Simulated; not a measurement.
**FH₃SSiSn: reading failed and doubtful runs**

Aim: try 4 inputs for FH₃SSiSn as typed, read how each ends, and find what has to change.

Computed with an electronic-structure code, Gaussian basis. Level: the settings change from run to run.

1 further run of the same task is left out (for a known fault of the program).

## Step 1: The relaxed structure

The structure was relaxed beforehand with PBE0-D4 in a triple-zeta def2 set. Sn takes a core potential in def2 sets; no spin-orbit term is included.

SMILES `F[SiH]1[S][SnH2]1`, 7 atoms, charge 0, spin multiplicity 1.

Atoms are counted from 1 here; the program's logs count them from 0.

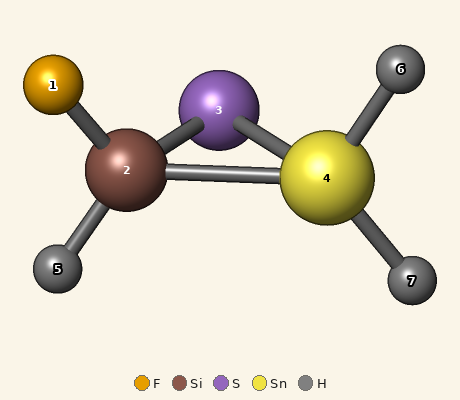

The structure; fluorine amber, silicon brown, sulfur purple, tin yellow, hydrogen grey; atoms are numbered from 1 in the order of the file.

## Step 2: Attempt 1

Contents of in.yaml:

```yaml
crystal:
  periodic: [false, false, false]
  atoms:
    - {symbol: F, position_ang: [0.136446, -0.862020, 1.196462]}
    - {symbol: Si, position_ang: [0.334111, -0.733073, 0.284554]}
    - {symbol: S, position_ang: [-0.669927, -0.657559, -0.513867]}
    - {symbol: Sn, position_ang: [-0.103196, 0.839440, -0.202157]}
    - {symbol: H, position_ang: [1.049847, -1.022736, 0.078084]}
    - {symbol: H, position_ang: [-0.993846, 1.270350, 0.256559]}
    - {symbol: H, position_ang: [0.208528, 1.329922, -1.259194]}
basis:
  gaussian: {orbitals: x2c-TZVPPall}
total_charge: 1
magnetization: {spin_polarized: true, initial_magnetization: 1}
hamiltonian: {xc: {name: HSE06}, dispersion: d3bjatm}
```

Started as:

```console
$ dft run in.yaml --threads 2 --pin off --events-out ev --progress --plain --max-ram 4352MiB
```

Output:

```text
Functional definition: HSE06
  name "HSE06"
  cite "Heyd, Scuseria & Ernzerhof, J. Chem. Phys. 118, 8207 (2003) doi:10.1063/1.1564060"
  cite "Krukau, Vydrov, Izmaylov & Scuseria, J. Chem. Phys. 125, 224106 (2006) doi:10.1063/1.2404663"
  cite "Heyd & Scuseria, J. Chem. Phys. 120, 7274 (2004) doi:10.1063/1.1668634"
  cite "Ernzerhof & Perdew, J. Chem. Phys. 109, 3313 (1998) doi:10.1063/1.476928"
  cite "Perdew, Burke & Ernzerhof, Phys. Rev. Lett. 77, 3865 (1996) doi:10.1103/PhysRevLett.77.3865"
  parent pbe
  parameter a = 0.25
  parameter omega = 0.11/bohr
  # The whole range is PBE's own exchange, as in plane waves. The composition of these papers is wPBEh.
  exchange = pbe_x - a*pbe_x_sr(omega) + a*exact_x_sr(omega)
  correlation = pbe_c
1610 factors; their error is unknown
87 factors; integrals over basis functions are off by at most 3.4e-7 eV
mean field evaluation 1: about -189446.1258 eV, gradient 1.0e2 eV
mean field evaluation 2: about -189361.2496 eV, gradient 1.8e2 eV
mean field evaluation 4: about -189474.1039 eV, gradient 1.5e1 eV
mean field evaluation 8: about -189474.7215 eV, gradient 2.7e-1 eV
mean field evaluation 16: about -189475.1799 eV, gradient 8.6e-4 eV
mean field -189475.17992042 eV, -6963.0844311856 hartree, gradient 8.9e-5 eV, S^2 0.754150; 0 other end points of the search recorded, 0 dependent functions left out
reference -189475.17995547 eV, -6963.0844324737 hartree; 46, 45 occupied and 171, 172 virtual orbitals, 1610 factors
Total energy: -189475.35273527 eV, -6963.0907820145 hartree
Relativity: scalar
```

It took 15 s on 2 threads of Intel Xeon 6975P-C, shared host; peak memory 1.1 GiB.

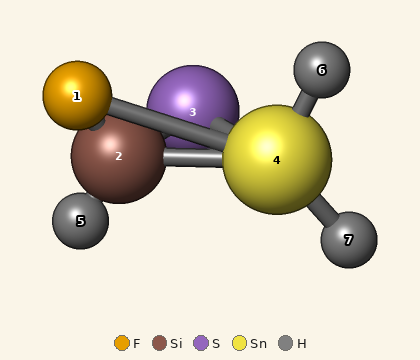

The geometry of this input.

**Diagnosis.** It ended without an error, which proves nothing about the input. The geometry is squeezed well below its size. The shortest distance is 0.80 Å (Si2–H5), against 1.48 Å in the relaxed molecule. It also asks for charge 1 and multiplicity 2, another species or state than the molecule above. Its energy is no property of the relaxed molecule. Fix: use the relaxed coordinates, and set charge and spin to those of the species named.

## Step 3: Attempt 2

Contents of in.yaml:

```yaml
crystal:
  periodic: [false, false, false]
  atoms:
    - {symbol: F, position_ang: [0.194923, -1.436700, 1.994103]}
    - {symbol: Si, position_ang: [0.477301, -1.047247, 0.474257]}
    - {symbol: S, position_ang: [-1.116544, -1.095932, -0.856445]}
    - {symbol: Sn, position_ang: [-0.171993, 1.199200, -0.336928]}
    - {symbol: H, position_ang: [1.749745, -1.704559, 0.111548]}
    - {symbol: H, position_ang: [-1.419779, 2.117249, 0.366513]}
    - {symbol: H, position_ang: [0.347546, 1.899889, -1.798848]}
basis:
  gaussian: {orbitals: def2-mTZVPP, final_grid: {core_spheres: 8, valence_spheres: 7, degree: 23}}
magnetization: {spin_polarized: true, initial_magnetization: 1}
hamiltonian: {xc: {name: wB97X}}
```

Launched as before.

Output:

```text
Error: a molecule whose nuclei and cores have a total charge of 64 cannot have a net charge of 0 together with 1 unpaired electrons
```

It took 0.05 s on 2 threads of Intel Xeon 6975P-C, shared host.

What is wrong: The program refused the input. The number of unpaired electrons doesn't fit the electron count. To mend it, make charge and initial_magnetization agree: an even electron count takes an even number of unpaired electrons.

## Step 4: Attempt 3

Contents of in.yaml:

```yaml
crystal:
  periodic: [false, false, false]
  atoms:
    - {symbol: F, position_ang: [0.194923, -1.436700, 1.994103]}
    - {symbol: Si, position_ang: [0.477301, -1.047247, 0.474257]}
    - {symbol: S, position_ang: [-1.116544, -1.095932, -0.856445]}
    - {symbol: Sn, position_ang: [-0.171993, 1.199200, -0.336928]}
    - {symbol: H, position_ang: [1.749745, -1.704559, 0.111548]}
    - {symbol: H, position_ang: [-1.419779, 2.117249, 0.366513]}
    - {symbol: H, position_ang: [0.347546, 1.899889, -1.798848]}
basis:
  gaussian: {orbitals: cc-pVTZ-PP, point_charges: [{charge: 2.00, position_ang: [6.736, 0.019, -0.374]}]}
hamiltonian: {xc: {name: BHLYP}, dispersion: d4, pseudopotentials: {relativity: none}}
```

The command is unchanged.

Output:

```text
Functional definition: BHLYP
  name "BHLYP"
  cite "Becke, J. Chem. Phys. 98, 1372 (1993) doi:10.1063/1.464304"
  cite "Becke, Phys. Rev. A 38, 3098 (1988) doi:10.1103/PhysRevA.38.3098"
  cite "Lee, Yang & Parr, Phys. Rev. B 37, 785 (1988) doi:10.1103/PhysRevB.37.785"
  parameter a = 0.5
  exchange = (1 - a)*b88_x + a*exact_x
  correlation = lyp_c
Error: <dir> the basis set cc-pVTZ-PP has no functions for F
```

Wall time 0.05 s (2 threads of Intel Xeon 6975P-C, shared host).

**Diagnosis.** The program refused the input. The basis set is misnamed or doesn't suit the job. Fix: name an orbital basis set that the library holds for every element here, and remove the point charge.

## Step 5: Attempt 4

Contents of in.yaml:

```yaml
crystal:
  periodic: [false, false, false]
  atoms:
    - {symbol: F, position_ang: [0.194923, -1.436700, 1.994103]}
    - {symbol: Si, position_ang: [0.477301, -1.047247, 0.474257]}
    - {symbol: S, position_ang: [-1.116544, -1.095932, -0.856445]}
    - {symbol: Sn, position_ang: [-0.171993, 1.199200, -0.336928]}
    - {symbol: H, position_ang: [1.749745, -1.704559, 0.111548]}
    - {symbol: H, position_ang: [-1.419779, 2.117249, 0.366513]}
    - {symbol: H, position_ang: [0.347546, 1.899889, -1.798848]}
basis:
  gaussian: {orbitals: def2-SVP}
hamiltonian: {xc: {name: PBE}}
correlation: {method: rpa}
md: {timestep: 1 fs, n_steps: 50, ensemble: nvt_langevin, temperature: 1000, initial_velocities: maxwell_boltzmann, friction: 0.01, seed: 196}
```

Launched as before.

Output:

```text
Error: forces are implemented only for Hartree–Fock and Kohn–Sham states of molecules, for MP2, coupled cluster and FCI on these and for active spaces without a correction or with SC-NEVPT2: ask for no forces
```

It took 0.05 s on 2 threads of Intel Xeon 6975P-C, shared host.

Diagnosis: Refused before any calculation. The last message tells what the program can't do with this input.

## Step 6: Summary

```tsv
attempt	level	ended	cause	time
1	HSE06/x2c-TZVPPall	converged	the geometry is squeezed well below its size	15 s
2	wB97X/def2-mTZVPP	refused	the number of unpaired electrons doesn't fit the electron count	0.05 s
3	BHLYP/cc-pVTZ-PP	refused	the basis set is misnamed or doesn't suit the job	0.05 s
4	RPA/def2-SVP	refused	see the message	0.05 s
```

1 converged, 3 refused. A refusal costs next to no computing time. The dangerous case is the input that converges on a wrong geometry, charge, spin, basis or grid: often only a look at the input shows it.
